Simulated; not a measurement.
Single-point calculation of CrBr2

The run: single-point calculation of CrBr2 (3 atoms in the cell). Method and program: DFT PBE, scalar-relativistic, plane waves, PAW, spin-polarised.

The structure derives from a Materials Project entry. It belongs to a series of runs on one base structure; here: large parallel starting moments. Figures and captions count atoms from 1; the log counts them from 0 in places.

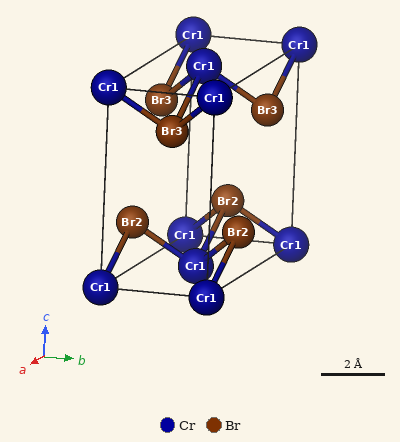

Figure 1. The structure (ball-and-stick view of the cell 2 times as large as that of the calculation, set on its symmetry axes, seen slightly off an axis; atoms are numbered from 1 in the order of the input).

### Input
```yaml
crystal:
  lattice:
    - [3.744669, -1.831055, 0.0]
    - [3.744669, 1.831055, 0.0]
    - [-0.726847, 0.0, 6.465946]
  atoms:
    - { symbol: Cr, position: [0.0, 0.0, 0.0], spin: 4.5 }
    - { symbol: Br, position: [0.645774, 0.645774, 0.233228] }
    - { symbol: Br, position: [0.354226, 0.354226, 0.766772] }
basis:
  ecutwfc: 420
kpoints:
  mp_grid: { grid: [8, 8, 4] }
hamiltonian:
  xc: pbe
scf:
  occupations: { method: gaussian, width: 0.02 }
output:
  forces: true
  stress: true
  eigenvalues: true
  populations: true
  write_density: true
  write_potential: true
  elf: true
  volumetric_format: npy
magnetization:
  spin_polarized: true
```

Run on 1 thread of Arm Neoverse V1, 24 GiB of memory available, shared host.

Launch command:
```bash
dft run input.yaml --threads 1 --pin off --max-ram 2560MiB --backend cpu --events-out ev --progress --plain --runs-dir out
```

### The program's output
```
Engine: dft, aarch64-unknown-linux-gnu
Pseudopotentials: kind: paw
Pseudopotential: Cr, paw, valence charge 14, recommended cutoff 420 eV (normal), Cr.paw
Pseudopotential: Br, paw, valence charge 7, recommended cutoff 420 eV (normal), Br.paw
Functional definition: PBE
  parameter kappa = 0.804
  parameter beta = 0.06672455060314922
  exchange = pbe_x(kappa = kappa, mu = beta*pi^2/3)
  correlation = pbe_c(beta = beta)
Crystal: 3 atoms, lattice volume = 88.670 Å³
Basis set: ecut = 420 eV, 1723 PW (Γ), exchange–correlation on 60×60×90 points (8 copies of the dense FFT grid, shifted against one another)
Bands: 21, of which v1, the nominal top of the filled ones, is band 14 counted from 1 (13 counted from 0)
Symmetry: 4 space group operations
Space group: C2/m (ITA 12), of the structure as read, at distance tolerance 4.5e-5 Å
Magnetic group: BNS 12.58 (UNI 65), of the structure as read, at distance tolerance 4.5e-5 Å
k-points: 78 of 256
Non-local potential: Cr, projectors of the file, l = 0: 3, l = 1: 2, l = 2: 3, l = 3: 1
Non-local potential: Br, projectors of the file, l = 0: 2, l = 1: 2, l = 2: 2
PAW form: soft (Blöchl's): semilocal exchange-correlation on the pseudo side does not see the compensation charge
PAW one-centre angular grid: Cr, 590 points (default); XC on 64 Gauss nodes
PAW one-centre angular grid: Br, 110 points (default); XC on 64 Gauss nodes
Initial density: superposition of atomic densities (chi_scale 0.1, normalization cell, long waves kept (reshape's long-wave potential 0.18 eV rms))
Starting moments: Σ|m| = 4.5 μB on 1 of 3 sites
Initial wavefunctions: pseudopotential atomic-orbital guess
Functional: x = pbe(κ = 0.804, μ = 0.2195149727645171), c = pbe(β = 0.06672455060314922)
SCF iter   1: F=—  HF=-8947.529332 eV  |F-HF|=—  |Δ(HF+E_count)|=         —  Δρ=4.69e-2 (↑4.69e-2 ↓2.71e-2)  dr2=7.93e0  dr2_m=2.22e-1  M=4.000 μB ∫|m|=4.415 μB  β_m=0.30  ethr=3.10e-3  ⟨swp⟩=6.6  Hψ=16768  notcnv=0
Mixer restart at iter 1: flushing history
preconditioner: auto → Resta (q_TF=auto, 2.251 Å⁻¹)  ε∞=4.5  [insulator: Δε(μ)=0.324 eV  Ē_g=9.474 eV  σ=0.020 eV  W_gap=1.00  n_scr=22 (ndim 8)  ℏωp=17.6 eV  f_vac=0.077  D(μ)=0.00/eV (n_scr^D=0)  ε∞_Penn≈4.5]
spin=Collinear: Resta preconditioning applied to the charge; magnetization (m = ρ↑ − ρ↓) channel mixes plain (no charge-response kernel on spin).
SCF iter   2: F=—  HF=-8946.155127 eV  |F-HF|=—  |Δ(HF+E_count)|=    1.37e0  Δρ=1.83e-2 (↑1.83e-2 ↓1.23e-2)  dr2=1.21e0  dr2_m=9.10e-2  M=4.000 μB ∫|m|=4.289 μB  β_m=0.36  ethr=3.10e-3  ⟨swp⟩=3.0  Hψ=7886  notcnv=0  defer=356
SCF iter   3: F=—  HF=-8945.938789 eV  |F-HF|=—  |Δ(HF+E_count)|=   2.16e-1  Δρ=1.24e-2 (↑1.24e-2 ↓5.77e-3)  dr2=2.13e-1  dr2_m=4.08e-2  M=4.000 μB ∫|m|=4.237 μB  β_m=0.58  ethr=3.10e-3  ⟨swp⟩=2.1  Hψ=4632  notcnv=0  defer=356
SCF iter   4: F=—  HF=-8946.009380 eV  |F-HF|=—  |Δ(HF+E_count)|=   7.06e-2  Δρ=4.24e-3 (↑4.24e-3 ↓1.79e-3)  dr2=3.46e-2  dr2_m=1.82e-3  M=4.000 μB ∫|m|=4.201 μB  β_m=0.79  ethr=7.60e-4  ⟨swp⟩=2.3  Hψ=5507  notcnv=0  defer=356
SCF iter   5: F=—  HF=-8946.019753 eV  |F-HF|=—  |Δ(HF+E_count)|=   1.04e-2  Δρ=1.15e-3 (↑1.15e-3 ↓3.68e-4)  dr2=1.91e-3  dr2_m=2.29e-4  M=4.000 μB ∫|m|=4.202 μB  β_m=0.90  ethr=1.24e-4  ⟨swp⟩=2.5  Hψ=5638  notcnv=0  defer=356
SCF iter   6: F=—  HF=-8946.020178 eV  |F-HF|=—  |Δ(HF+E_count)|=   4.25e-4  Δρ=3.56e-4 (↑3.56e-4 ↓1.90e-4)  dr2=3.11e-4  dr2_m=7.75e-6  M=4.000 μB ∫|m|=4.199 μB  β_m=0.95  ethr=6.81e-6  ⟨swp⟩=2.4  Hψ=5890  notcnv=0  defer=356
SCF iter   7: F=—  HF=-8946.020248 eV  |F-HF|=—  |Δ(HF+E_count)|=   7.00e-5  Δρ=3.71e-5 (↑3.71e-5 ↓3.69e-5)  dr2=1.17e-5  dr2_m=2.94e-7  M=4.000 μB ∫|m|=4.198 μB  β_m=0.97  ethr=1.11e-6  ⟨swp⟩=2.4  Hψ=5288  notcnv=0  defer=356
SCF iter   8: F=—  HF=-8946.020265 eV  |F-HF|=—  |Δ(HF+E_count)|=   1.72e-5  Δρ=1.47e-5 (↑1.47e-5 ↓1.29e-5)  dr2=7.99e-7  dr2_m=5.55e-9  M=4.000 μB ∫|m|=4.197 μB  β_m=0.99  ethr=4.20e-8  ⟨swp⟩=2.0  Hψ=4569  notcnv=0  defer=356
SCF iter   9: F=—  HF=-8946.020266 eV  |F-HF|=—  |Δ(HF+E_count)|=   8.66e-7  Δρ=3.40e-6 (↑2.08e-6 ↓3.40e-6)  dr2=2.84e-8  dr2_m=2.44e-9  M=4.000 μB ∫|m|=4.197 μB  β_m=0.99  ethr=2.85e-9  ⟨swp⟩=2.1  Hψ=4653  notcnv=0  defer=356
SCF iter  10: F=-8946.020266 eV  HF=-8946.020266 eV  |F-HF|=4.91e-9  |Δ(HF+E_count)|=   7.99e-8  Δρ=2.64e-6 (↑2.64e-6 ↓7.96e-7)  dr2=1.24e-8  dr2_m=8.95e-10  M=4.000 μB ∫|m|=4.197 μB  ethr=1.02e-10  ⟨swp⟩=13.3  Hψ=23412  notcnv=0
SCF 1 converged in 10 iterations: F = -8946.020266 eV  dr2 = 1.24e-8
  greatest PAW one-centre occupation: 1.000 electrons in one spin orbital (limit 2), on the Cr atom at site 0 (counted from 0), in its partial waves of l = 0
```

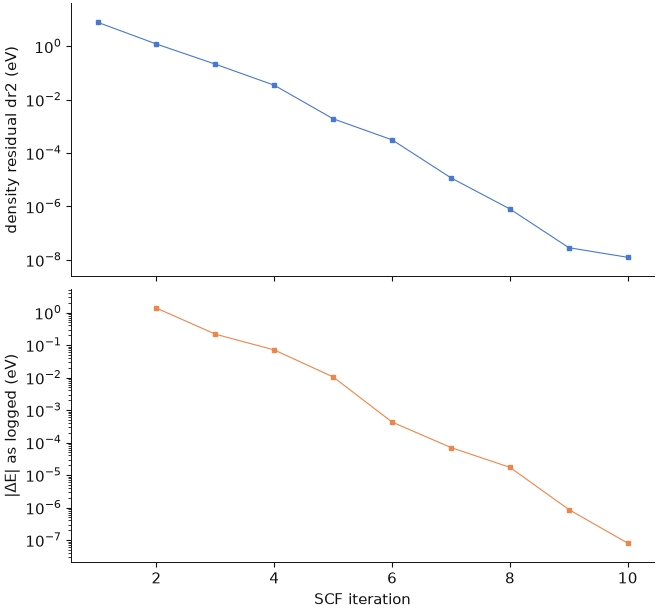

Figure 2. Convergence of the self-consistent field: density residual dr2 and size of the energy change against the SCF iteration. The residual falls at every step.

```
SCF converged after 10 iterations
Magnetization: 4.0000 μB (16.0000 up, 12.0000 down)
Absolute magnetization: 4.1938 μB (∫|ρ↑−ρ↓|, with the PAW one-centre terms)
Spin contamination: 0.0348 ħ² per cell (⟨S²⟩ above its minimum at these occupations)
Per-site moments (μB) at R_I (Å): [(3.506006784253309, 1.0498472339457958), (-0.015196486630349624, 1.049847233945796), (-0.015196486630349476, 1.0498472339457958)]
Free energy (F): -8946.020266 eV
Harris-Foulkes:  -8946.020266 eV  (|F-HF|=4.91e-9)
Internal energy: -8946.020266 eV  (E = F + TS)
E sigma→0 (E₀):  -8946.020266 eV
Fermi energy:    4.927675 eV
--- Per-component energies (eV) ---
  E_band       = -373.578596
  E_kinetic    = 606.808357
  E_local      = -3157.878158  (includes V_loc(G=0)·N_el)
  E_nonlocal   = 226.694630
  E_hartree    = 1300.936424
  E_xc         = -665.284658
  E_vxc        = -380.676534  (∫ρ·V_xc dr)
  E_paw        = -5693.960899  (= ΣΔE_a)
  E_vpaw       = -270.406973  (= ΣTr[D̂ρ^β])
  E_aug_tail   = 0.000352  (compensation charges beyond the density's cutoff)
  E_ewald      = -1563.336315
  E_smearing   = -0.000000  (= −TS)
  E_closure    = 0.000000  (closes the sum)
  Σ components = -8946.020266   (vs F -8946.020266, Δ=0.00e0)
--- Forces (eV/Å), atoms counted from 1 ---
  atom   1  Cr     0.00000000     0.00000000     0.00000000
  atom   2  Br    -0.04334602     0.00000000    -0.12949020
  atom   3  Br     0.04334602     0.00000000     0.12949020
  max |Σ_I F_I| component: 6.94e-18 eV/Å
--- Stress (GPa, compression-positive) ---
       -0.061229       0.000000      -0.211270
        0.000000      -0.478325       0.000000
       -0.211270       0.000000      -0.125160
  P = ⅓ Tr σ = -0.2216 GPa (-2.216 kbar)
--- Band table (eV; the first three rows and the last of 156) ---
  k-point 0 ↑: bands = ["-67.9426", "-39.4331", "-39.4310", "-39.1251", "-11.1859", "-10.6023", "-0.8014", "0.8475", "0.9857", "2.2788", "2.2870", "2.3662", "3.1246", "3.6008", "3.7314", "4.5403", "5.7135", "7.2700", "8.4570", "11.1507", "13.0840"]
  k-point 1 ↑: bands = ["-67.9426", "-39.4331", "-39.4310", "-39.1251", "-11.1475", "-10.6502", "-0.5856", "0.8607", "1.0006", "1.8811", "2.2489", "2.2563", "3.1616", "3.6002", "3.7371", "4.5780", "5.7528", "7.8188", "8.5246", "11.0498", "12.6065"]
  k-point 2 ↑: bands = ["-67.9426", "-39.4331", "-39.4310", "-39.1251", "-11.1002", "-10.7070", "-0.2909", "0.8745", "1.0229", "1.3698", "2.2170", "2.2256", "3.1766", "3.5997", "3.7408", "4.6092", "5.7922", "8.4867", "8.5839", "10.7843", "12.1742"]
  k-point 77 ↓: bands = ["-64.2122", "-35.9885", "-35.9832", "-34.9683", "-10.8467", "-10.6133", "-0.5761", "0.0784", "1.3275", "1.5657", "1.9268", "1.9847", "6.1409", "7.2233", "7.5100", "7.5757", "7.9046", "9.3496", "9.5997", "11.4374", "13.2708"]
--- Löwdin populations: 3 sites ---
  site symbol       q [e]    m [muB]
     0     Cr     13.2887     3.9608
     1     Br      7.2874    -0.0044
     2     Br      7.2874    -0.0044
  spilling = 0.004876 (of n_electrons = 28.000000)
```

### File populations.tsv
```
# site	symbol	l	j	q_up	q_dn
# orbitals = lowdin
# n_electrons = 28.000000
# spilling = 0.004876
0	Cr	0_3S	-	0.998889	0.999069
0	Cr	0_4S	-	0.315448	0.226091
0	Cr	1_3P	-	2.999408	2.999588
0	Cr	2_3D	-	4.310988	0.439169
1	Br	0_4S	-	0.945573	0.938137
1	Br	1_4P	-	2.695931	2.707769
2	Br	0_4S	-	0.945573	0.938137
2	Br	1_4P	-	2.695931	2.707769
```

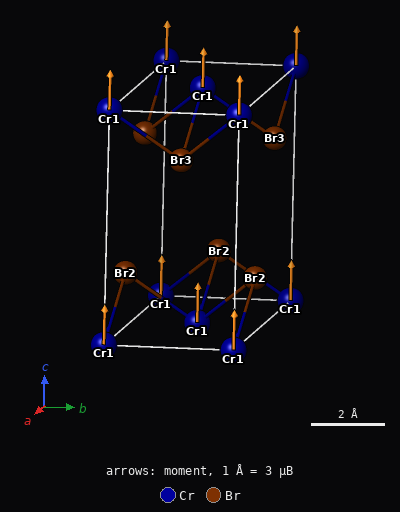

Figure 3. Magnetic moments of the sites as orange arrows (ball-and-stick view of the cell 2 times as large as that of the calculation, set on its symmetry axes, seen slightly off an axis; atoms are numbered from 1 in the order of the input); small moments hardly show. The run is collinear, so the axis drawn is arbitrary. Site moments: Cr1 (3.51 μB). They are counted near the atoms and needn't add up to the moment of the cell.

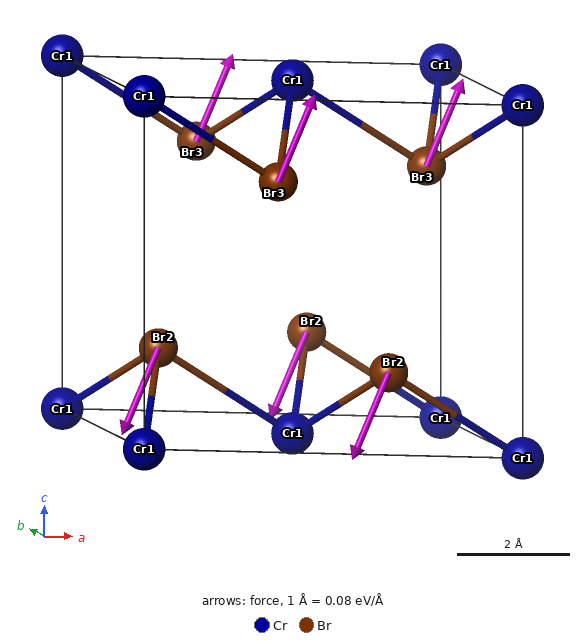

Figure 4. Forces on the atoms as pink arrows (ball-and-stick view of the cell 2 times as large as that of the calculation, set on its symmetry axes, seen slightly off an axis; atoms are numbered from 1 in the order of the input). The largest act on Br2, Br3 (0.14 eV/Å). The geometry is not a stationary point of this energy.

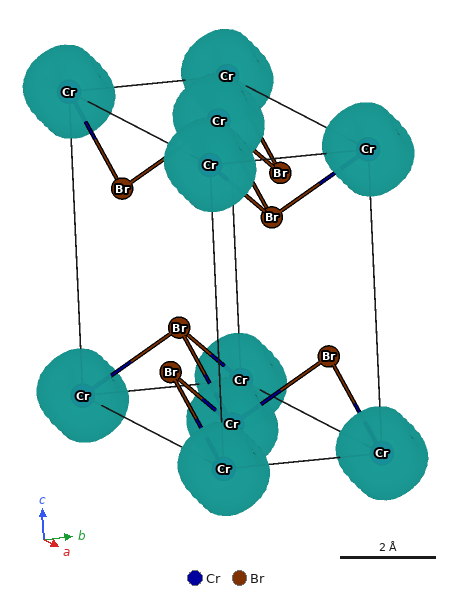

Figure 5. Isosurface of the spin density at +0.2 e/Å³ (teal), seen slightly off an axis. Sticks mark near contacts. The outline is the cell set on symmetry axes. The cell of the calculation (3 atoms) carries 4.0 μB net. Core electrons are frozen (PAW), so the fields are smoothed inside the atomic spheres.

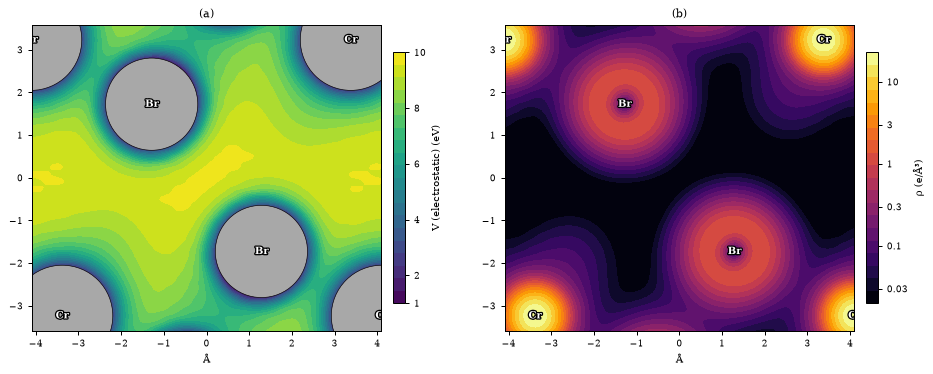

Figure 6. (a) electrostatic potential (local pseudopotential plus Hartree) felt by an electron; (b) valence pseudo-density on the (010) plane of the conventional cell. Grey discs, where drawn, cover atomic cores. Atoms in the plane: Cr and Br. Away from the nuclei the density in this plane falls to 0.003 e/Å³ at its lowest. Outside the cores the potential energy rises away from the atoms and is highest about 2.2 Å from the nearest atoms; outside the discs it spans about 8 eV, and its zero is arbitrary.

### Results in brief

```csv
quantity,value
outcome,converged
space group (tolerance 0.01 Å),C2/m (12)
electrons treated,28
free energy,−8946.0203 eV
Fermi energy,4.928 eV
gap on the k-point mesh,0.51 eV
net moment of the cell,4.00 μB
integrated absolute moment,4.19 μB
pressure,−0.22 GPa
largest force (length of the vector),0.137 eV/Å
wall time,25 s
peak memory,0.49 GiB
```
